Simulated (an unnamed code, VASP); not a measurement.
**Cross-check of KTaO3 between VASP and the unnamed code**

Aim: how closely do two programs agree when they are given the same cell, functional and k mesh? The cell is taken from a series of runs on this material, whose earlier steps may have relaxed or scaled it; both programs get it as it stands.

Method: plane waves, with VASP 6.6.1 beside it; zone-centre phonons at PBEsol with D3(BJ), in the unnamed code.

### Step 1. The structure

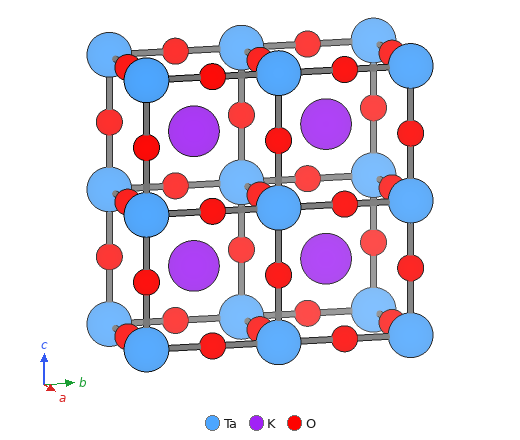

Start, viewed slightly off an axis; tantalum blue, potassium purple, oxygen red. 1×2×2 cells are drawn. Some periodic images of atoms are drawn too.

Structure file:

```xyz
5
Lattice="3.9709 0.0000 0.0000 0.0000 3.9709 0.0000 0.0000 0.0000 3.9709" Properties=species:S:1:pos:R:3 pbc="T T T"
Ta    0.0000    0.0000    0.0000
K     1.9854    1.9854    1.9854
O     0.0000    0.0000    1.9854
O     0.0000    1.9854    0.0000
O     1.9854    0.0000    0.0000
```

### Step 2. VASP: zone-centre phonons, PBEsol with D3(BJ)

Second derivatives magnify differences that forces hide, and they need a tight electronic threshold.

Lines of VASP's logs that name or quote its potential files are left out.

INCAR reads:

```
SYSTEM = KTaO3
PREC = Accurate
ENCUT = 520
EDIFF = 1E-08
NELM = 100
ISMEAR = 0
SIGMA = 0.03
LREAL = .FALSE.
ALGO = Normal
GGA = PS
IVDW = 12
NBANDS = 25
LASPH = .TRUE.
LORBIT = 11
LWAVE = .FALSE.
LCHARG = .FALSE.
KPAR = 2
ISIF = 2
IBRION = 6
NFREE = 2
POTIM = 0.015
NSW = 1
```

POSCAR reads:

```
KTaO3
1.0
    3.9708861236      0.0000000000      0.0000000000
    0.0000000000      3.9708861236      0.0000000000
    0.0000000000      0.0000000000      3.9708861236
Ta K O
1 1 3
Direct
    0.0000000000      0.0000000000      0.0000000000
    0.5000000000      0.5000000000      0.5000000000
    0.0000000000      0.0000000000      0.5000000000
    0.0000000000      0.5000000000      0.0000000000
    0.5000000000      0.0000000000      0.0000000000
```

KPOINTS reads:

```
Automatic mesh
0
Gamma
6 6 6
0 0 0
```

PAW data sets: Ta_pv, K_sv and O (PBE family, release 64).

Run with:

```sh
$ mpirun -np 2 vasp_std
```

Numbers of over 12 decimals in the logs are rounded to 6 here.

The log of the run:

```text
[banner, memory and clock lines left out]
running    2 mpi-ranks, on    1 nodes
 distrk:  each k-point on    1 cores,    2 groups
 distr:  one band on    1 cores,    1 groups

 POSCAR found type information on POSCAR TaK O
 POSCAR found :  3 types and       5 ions
|                                                                             |
|               ----> ADVICE to this user running VASP <----                  |
|                                                                             |
|     You enforced a specific xc type in the INCAR file but a different       |
|     [... a line on the potential file left out ...]
|     I HOPE YOU KNOW WHAT YOU ARE DOING!                                     |
|                                                                             |

 LDA part: xc-table for (Slater+PW92), standard interpolation
 POSCAR, INCAR and KPOINTS ok, starting setup
 FFT: planning ... GRIDC
 FFT: planning ... GRID_SOFT
 FFT: planning ... GRID
 WAVECAR not read
 entering main loop
       N       E                     dE             d eps       ncg     rms          rms(c)
DAV:   1     0.323726879680E+03    0.32373E+03   -0.21058E+04  1000   0.152E+03
DAV:   2    -0.323313159791E+02   -0.35606E+03   -0.34758E+03  1201   0.431E+02
DAV:   3    -0.499970122786E+02   -0.17666E+02   -0.17603E+02  1405   0.939E+01
DAV:   4    -0.506733258315E+02   -0.67631E+00   -0.67556E+00  1663   0.115E+01
DAV:   5    -0.506787875872E+02   -0.54618E-02   -0.54612E-02  1358   0.897E-01    0.348E+01
DAV:   6    -0.431466639222E+02    0.75321E+01   -0.35318E+01  1271   0.409E+01    0.141E+01
DAV:   7    -0.429873308212E+02    0.15933E+00   -0.20268E+00  1251   0.909E+00    0.933E+00
DAV:   8    -0.429222342276E+02    0.65097E-01   -0.36004E-01  1344   0.500E+00    0.201E+00
DAV:   9    -0.429114891134E+02    0.10745E-01   -0.29136E-02  1271   0.129E+00    0.262E-01
DAV:  10    -0.429104736550E+02    0.10155E-02   -0.92980E-03  1421   0.656E-01    0.495E-02
DAV:  11    -0.429104865741E+02   -0.12919E-04   -0.49114E-04  1342   0.155E-01    0.286E-02
DAV:  12    -0.429105075662E+02   -0.20992E-04   -0.38558E-05  1510   0.492E-02    0.747E-03
DAV:  13    -0.429105064327E+02    0.11336E-05   -0.45035E-06  1286   0.166E-02    0.544E-03
DAV:  14    -0.429105063009E+02    0.13176E-06   -0.92736E-07  1342   0.594E-03    0.159E-03
DAV:  15    -0.429105063413E+02   -0.40404E-07   -0.11911E-07  1279   0.248E-03    0.531E-04
DAV:  16    -0.429105062990E+02    0.42294E-07   -0.17433E-08  1047   0.994E-04    0.141E-04
DAV:  17    -0.429105062950E+02    0.39868E-08   -0.13034E-09   802   0.284E-04
   1 F= -.44073040E+02 E0= -.44073040E+02  d E =-.321799E-12
[... from here on, the cycles between the ionic steps are left out ...]
   2 F= -.44072675E+02 E0= -.44072675E+02  d E =-.257631E-35
   3 F= -.44072675E+02 E0= -.44072675E+02  d E =-.395221E-30
   4 F= -.44072580E+02 E0= -.44072580E+02  d E =-.774943E-28
   5 F= -.44072580E+02 E0= -.44072580E+02  d E =-.739899E-27
   6 F= -.44072542E+02 E0= -.44072542E+02  d E =-.221186E-26
   7 F= -.44072542E+02 E0= -.44072542E+02  d E =-.289952E-26
   8 F= -.44071519E+02 E0= -.44071519E+02  d E =-.323497E-26
 Finite differences progress:
  Degree of freedom:   4/  4
  Displacement:        1/  2
  Total:               7/  8
 bond charge predicted
       N       E                     dE             d eps       ncg     rms          rms(c)
DAV:   1    -0.429076406475E+02    0.13449E-02   -0.40538E+00  2005   0.108E+01    0.326E-01
DAV:   2    -0.429097822227E+02   -0.21416E-02   -0.51311E-02  2355   0.131E+00    0.166E-01
DAV:   3    -0.429089910789E+02    0.79114E-03   -0.29802E-03  2506   0.345E-01    0.672E-02
DAV:   4    -0.429089902674E+02    0.81149E-06   -0.42021E-04  2474   0.118E-01    0.351E-02
DAV:   5    -0.429089864687E+02    0.37987E-05   -0.15469E-05  2589   0.295E-02    0.156E-02
DAV:   6    -0.429089856158E+02    0.85296E-06   -0.30347E-06  2522   0.141E-02    0.354E-03
DAV:   7    -0.429089855420E+02    0.73769E-07   -0.56006E-07  2425   0.525E-03    0.135E-03
DAV:   8    -0.429089855527E+02   -0.10685E-07   -0.82234E-08  2621   0.206E-03    0.476E-04
DAV:   9    -0.429089855563E+02   -0.36562E-08   -0.11871E-08  1955   0.730E-04
   9 F= -.44071519E+02 E0= -.44071519E+02  d E =-.327194E-26
 Finite differences progress:
  Degree of freedom:   4/  4
  Displacement:        2/  2
  Total:               8/  8
```

From OUTCAR (step 2):

```text
ion  position               nearest neighbor table
   1  0.000  0.000  0.000-   3 1.99   4 1.99   5 1.99   3 1.99   4 1.99   5 1.99   2 3.44   2 3.44
                             2 3.44   2 3.44   2 3.44   2 3.44   2 3.44   2 3.44
   2  0.500  0.500  0.500-   3 2.81   4 2.81   5 2.81   4 2.81   5 2.81   3 2.81   5 2.81   5 2.81
                             3 2.81   4 2.81   4 2.81   3 2.81   1 3.44   1 3.44   1 3.44   1 3.44
   3  0.000  0.000  0.500-   1 1.99   1 1.99   2 2.81   2 2.81   2 2.81   2 2.81
   4  0.000  0.500  0.000-   1 1.99   1 1.99   2 2.81   2 2.81   2 2.81   2 2.81
   5  0.500  0.000  0.000-   1 1.99   1 1.99   2 2.81   2 2.81   2 2.81   2 2.81

  LATTYP: Found a simple cubic cell.
 ALAT       =     3.9708861236

 Subroutine GETGRP returns: Found 48 space group operations
 (whereof 48 operations were pure point group operations)

The static configuration has the point symmetry O_h .

 Found     20 irreducible k-points:

   k-points           NKPTS =     20   k-points in BZ     NKDIM =     20   number of bands    NBANDS=     25

   dimension x,y,z NGX =    30 NGY =   30 NGZ =   30
   dimension x,y,z NGXF=    60 NGYF=   60 NGZF=   60

   ENCUT  =  520.0 eV  38.22 Ry    6.18 a.u.   7.38  7.38  7.38*2*pi/ulx,y,z

   NELECT =      38.0000    total number of electrons

 k-points in reciprocal lattice and weights: Automatic mesh
   0.00000000  0.00000000  0.00000000       0.005
   0.16666667  0.00000000  0.00000000       0.028
   0.33333333  0.00000000  0.00000000       0.028
   0.50000000  0.00000000  0.00000000       0.014
   0.16666667  0.16666667  0.00000000       0.056
   0.33333333  0.16666667  0.00000000       0.111
   0.50000000  0.16666667  0.00000000       0.056
   0.33333333  0.33333333  0.00000000       0.056
   0.50000000  0.33333333  0.00000000       0.056
[...]
0.50000000  0.50000000  0.33333333       0.028
   0.50000000  0.50000000  0.50000000       0.005

 Edisp (eV)   -1.16253

 average (electrostatic) potential at core
       1 -40.2994       2 -32.4335       3 -71.7777       4 -71.7754       5 -71.7754

 E-fermi :   1.9714

 k-point     1 :       0.0000    0.0000    0.0000
  band No.  band energies     occupation
    ...
     15       0.6570      2.00000
     16       0.6591      2.00000
     17       1.1359      2.00000
     18       1.1365      2.00000
     19       1.1365      2.00000
     20       3.8651      0.00000
     21       3.8675      0.00000
     22       3.8675      0.00000
     23       8.3004      0.00000
     24       8.6584      0.00000
    ...

 k-point     2 :       0.1667    0.0000    0.0000
  band No.  band energies     occupation
    ...
     15       0.2461      2.00000
     16       0.4347      2.00000
     17       0.5295      2.00000
     18       1.0179      2.00000
     19       1.0189      2.00000
     20       3.9081      0.00000
     21       4.6949      0.00000
     22       4.6959      0.00000
     23       8.6743      0.00000
     24       8.7524      0.00000
    ...

 k-point     3 :       0.3333    0.0000    0.0000
  band No.  band energies     occupation
    ...
     15      -0.3732      2.00000
     16      -0.2304      2.00000
     17       0.2869      2.00000
     18       0.9321      2.00000
     19       0.9330      2.00000
     20       3.9924      0.00000
     21       6.1161      0.00000
     22       6.1162      0.00000
     23       8.6939      0.00000
     24       9.6871      0.00000
    ...

 POSITION                                       TOTAL-FORCE (eV/Angst)
 -----------------------------------------------------------------------------------
      0.00000      0.00000      0.00000        -0.000000      0.000000     -0.032594
      1.98544      1.98544      1.98544        -0.000000      0.000000     -0.010621
      0.00000      0.00000      1.97044         0.000000      0.000000      0.203324
      0.00000      1.98544      0.00000         0.000000      0.000000     -0.080055
      1.98544      0.00000      0.00000         0.000000      0.000000     -0.080055
 -----------------------------------------------------------------------------------
    total drift:                               -0.000000     -0.000000     -0.000268

  FREE ENERGIE OF THE ION-ELECTRON SYSTEM (eV)
  ---------------------------------------------------
  free  energy   TOTEN  =       -44.0715187988 eV

  energy  without entropy=      -44.0715187988  energy(sigma->0) =      -44.07151880

 Eigenvectors and eigenvalues of the dynamical matrix
 ----------------------------------------------------

   1 f  =   16.597918 THz   104.287795 2PiTHz  553.646951 cm-1    68.643443 meV
             X         Y         Z           dx          dy          dz
      0.000000  0.000000  0.000000    -0.038799    0.003060   -0.000000
      1.985443  1.985443  1.985443    -0.008631    0.000681   -0.000000
      0.000000  0.000000  1.985443    -0.357433    0.028188   -0.000000
      0.000000  1.985443  0.000000    -0.357433   -0.067689    0.000000
      1.985443  0.000000  0.000000     0.858325    0.028188    0.000000

   2 f  =   16.597918 THz   104.287795 2PiTHz  553.646951 cm-1    68.643443 meV
             X         Y         Z           dx          dy          dz
      0.000000  0.000000  0.000000     0.003060    0.038799   -0.000000
      1.985443  1.985443  1.985443     0.000681    0.008631   -0.000000
      0.000000  0.000000  1.985443     0.028188    0.357433    0.000000
      0.000000  1.985443  0.000000     0.028188   -0.858325   -0.000000
      1.985443  0.000000  0.000000    -0.067689    0.357433    0.000000

   3 f  =   16.597918 THz   104.287795 2PiTHz  553.646951 cm-1    68.643443 meV
             X         Y         Z           dx          dy          dz
      0.000000  0.000000  0.000000    -0.000000   -0.000000   -0.038919
      1.985443  1.985443  1.985443    -0.000000   -0.000000   -0.008658
      0.000000  0.000000  1.985443    -0.000000   -0.000000    0.860990
      0.000000  1.985443  0.000000    -0.000000    0.000000   -0.358543
      1.985443  0.000000  0.000000     0.000000   -0.000000   -0.358543

   4 f  =    7.482689 THz    47.015125 2PiTHz  249.595654 cm-1    30.945903 meV
             X         Y         Z           dx          dy          dz
      0.000000  0.000000  0.000000     0.000000   -0.000000   -0.000000
      1.985443  1.985443  1.985443     0.000000    0.000000   -0.000000
      0.000000  0.000000  1.985443    -0.006290   -0.153981    0.000000
      0.000000  1.985443  0.000000     0.006290   -0.000000    0.690109
      1.985443  0.000000  0.000000    -0.000000    0.153981   -0.690109

   5 f  =    7.482689 THz    47.015125 2PiTHz  249.595654 cm-1    30.945903 meV
             X         Y         Z           dx          dy          dz
      0.000000  0.000000  0.000000     0.000000    0.000000    0.000000
      1.985443  1.985443  1.985443    -0.000000   -0.000000   -0.000000
      0.000000  0.000000  1.985443    -0.706128   -0.034404    0.000000
      0.000000  1.985443  0.000000     0.706128    0.000000   -0.014113
      1.985443  0.000000  0.000000     0.000000    0.034404    0.014113

   6 f  =    7.482689 THz    47.015125 2PiTHz  249.595654 cm-1    30.945903 meV
             X         Y         Z           dx          dy          dz
      0.000000  0.000000  0.000000     0.000000   -0.000000    0.000000
      1.985443  1.985443  1.985443    -0.000000    0.000000   -0.000000
      0.000000  0.000000  1.985443     0.036650   -0.689279   -0.000000
      0.000000  1.985443  0.000000    -0.036650   -0.000000   -0.153462
      1.985443  0.000000  0.000000    -0.000000    0.689279    0.153462

   7 f  =    5.610867 THz    35.254117 2PiTHz  187.158377 cm-1    23.204671 meV
             X         Y         Z           dx          dy          dz
      0.000000  0.000000  0.000000     0.103549   -0.172623    0.024321
      1.985443  1.985443  1.985443    -0.454328    0.757395   -0.106710
      0.000000  0.000000  1.985443     0.127291   -0.212202    0.024927
      0.000000  1.985443  0.000000     0.127291   -0.176922    0.029897
      1.985443  0.000000  0.000000     0.106128   -0.212202    0.029897

   8 f  =    5.610867 THz    35.254117 2PiTHz  187.158377 cm-1    23.204671 meV
             X         Y         Z           dx          dy          dz
      0.000000  0.000000  0.000000     0.011867   -0.021242   -0.201297
      1.985443  1.985443  1.985443    -0.052069    0.093202    0.883205
      0.000000  0.000000  1.985443     0.014588   -0.026113   -0.206310
      0.000000  1.985443  0.000000     0.014588   -0.021771   -0.247451
      1.985443  0.000000  0.000000     0.012163   -0.026113   -0.247451

   9 f  =    5.610867 THz    35.254117 2PiTHz  187.158377 cm-1    23.204671 meV
             X         Y         Z           dx          dy          dz
      0.000000  0.000000  0.000000    -0.173924   -0.104224    0.000745
      1.985443  1.985443  1.985443     0.763101    0.457290   -0.003268
      0.000000  0.000000  1.985443    -0.213801   -0.128121    0.000763
      0.000000  1.985443  0.000000    -0.213801   -0.106819    0.000916
      1.985443  0.000000  0.000000    -0.178255   -0.128121    0.000916

  10 f  =    3.092509 THz    19.430807 2PiTHz  103.154994 cm-1    12.789584 meV
             X         Y         Z           dx          dy          dz
      0.000000  0.000000  0.000000     0.018748   -0.018266   -0.534193
      1.985443  1.985443  1.985443    -0.008740    0.008516    0.249038
      0.000000  0.000000  1.985443    -0.017473    0.017024    0.393019
      0.000000  1.985443  0.000000    -0.017473    0.013439    0.497875
      1.985443  0.000000  0.000000    -0.013793    0.017024    0.497875

  11 f  =    3.092509 THz    19.430807 2PiTHz  103.154994 cm-1    12.789584 meV
             X         Y         Z           dx          dy          dz
      0.000000  0.000000  0.000000     0.254255    0.470479   -0.007165
      1.985443  1.985443  1.985443    -0.118532   -0.219335    0.003340
      0.000000  0.000000  1.985443    -0.236969   -0.438493    0.005271
      0.000000  1.985443  0.000000    -0.236969   -0.346142    0.006678
      1.985443  0.000000  0.000000    -0.187062   -0.438493    0.006678

  12 f  =    3.092509 THz    19.430807 2PiTHz  103.154994 cm-1    12.789584 meV
             X         Y         Z           dx          dy          dz
      0.000000  0.000000  0.000000     0.470160   -0.253699    0.025175
      1.985443  1.985443  1.985443    -0.219186    0.118273   -0.011737
      0.000000  0.000000  1.985443    -0.438195    0.236451   -0.018522
      0.000000  1.985443  0.000000    -0.438195    0.186653   -0.023464
      1.985443  0.000000  0.000000    -0.345908    0.236451   -0.023464

  13 f/i=    0.014470 THz     0.090915 2PiTHz    0.482652 cm-1     0.059841 meV
             X         Y         Z           dx          dy          dz
      0.000000  0.000000  0.000000     0.521609    0.629498   -0.054611
      1.985443  1.985443  1.985443     0.243507    0.293874   -0.025495
      0.000000  0.000000  1.985443     0.157034    0.189514   -0.016418
      0.000000  1.985443  0.000000     0.157034    0.189249   -0.016441
      1.985443  0.000000  0.000000     0.156814    0.189514   -0.016441

  14 f/i=    0.014470 THz     0.090915 2PiTHz    0.482652 cm-1     0.059841 meV
             X         Y         Z           dx          dy          dz
      0.000000  0.000000  0.000000    -0.631706    0.517954   -0.063219
      1.985443  1.985443  1.985443    -0.294905    0.241801   -0.029513
      0.000000  0.000000  1.985443    -0.190179    0.155933   -0.019006
      0.000000  1.985443  0.000000    -0.190179    0.155715   -0.019032
      1.985443  0.000000  0.000000    -0.189913    0.155933   -0.019032

  15 f/i=    0.014470 THz     0.090915 2PiTHz    0.482652 cm-1     0.059841 meV
             X         Y         Z           dx          dy          dz
      0.000000  0.000000  0.000000     0.014048   -0.082351   -0.815074
      1.985443  1.985443  1.985443     0.006558   -0.038445   -0.380509
      0.000000  0.000000  1.985443     0.004229   -0.024792   -0.245040
      0.000000  1.985443  0.000000     0.004229   -0.024758   -0.245383
      1.985443  0.000000  0.000000     0.004223   -0.024792   -0.245383

 ELASTIC MODULI CONTR FROM IONIC RELAXATION (kBar)
 Direction    XX          YY          ZZ          XY          YZ          ZX
 --------------------------------------------------------------------------------
 XX           0.0000      0.0000      0.0000      0.0000      0.0000      0.0000
 YY           0.0000      0.0000      0.0000      0.0000      0.0000      0.0000
 ZZ           0.0000      0.0000      0.0000      0.0000      0.0000      0.0000
 XY           0.0000      0.0000      0.0000      0.0000      0.0000      0.0000
 YZ           0.0000      0.0000      0.0000      0.0000      0.0000      0.0000
 ZX           0.0000      0.0000      0.0000      0.0000      0.0000      0.0000
 --------------------------------------------------------------------------------

 total charge
# of ion       s       p       d       tot
------------------------------------------
    1        0.354   6.372   2.094   8.819
    2        1.961   5.588   0.051   7.599
    3        1.559   3.509   0.000   5.067
    4        1.559   3.509   0.000   5.067
    5        1.559   3.509   0.000   5.067
--------------------------------------------------
tot          6.990  22.486   2.145  31.621

[... 3 further parts left out ...]
```

CONTCAR:

```
KTaO3
   1.00000000000000
     3.9708861236000002    0.0000000000000000    0.0000000000000000
     0.0000000000000000    3.9708861236000002    0.0000000000000000
     0.0000000000000000    0.0000000000000000    3.9708861236000002
  Ta              K               O
     1     1     3
Direct
     0.0000000000000000    0.0000000000000000    0.0000000000000000
     0.5000000000000000    0.5000000000000000    0.5000000000000000
     0.0000000000000000    0.0000000000000000    0.4962225056239082
     0.0000000000000000    0.5000000000000000    0.0000000000000000
     0.5000000000000000    0.0000000000000000    0.0000000000000000
```

[end of part 1 of 2]

[Lines on the potential files, build, host, timing and source positions are cut from VASP's logs without a mark.]

[Logs are printed without paths, hosts, clocks, repeated set-up lines and the standing remarks that a program may print on its own settings, such as how far it seeks lower states.]

[Hosts, paths, dates, database ids (printed as entryN), source tags and the programs' standing remarks are cut or masked in the printed files.]
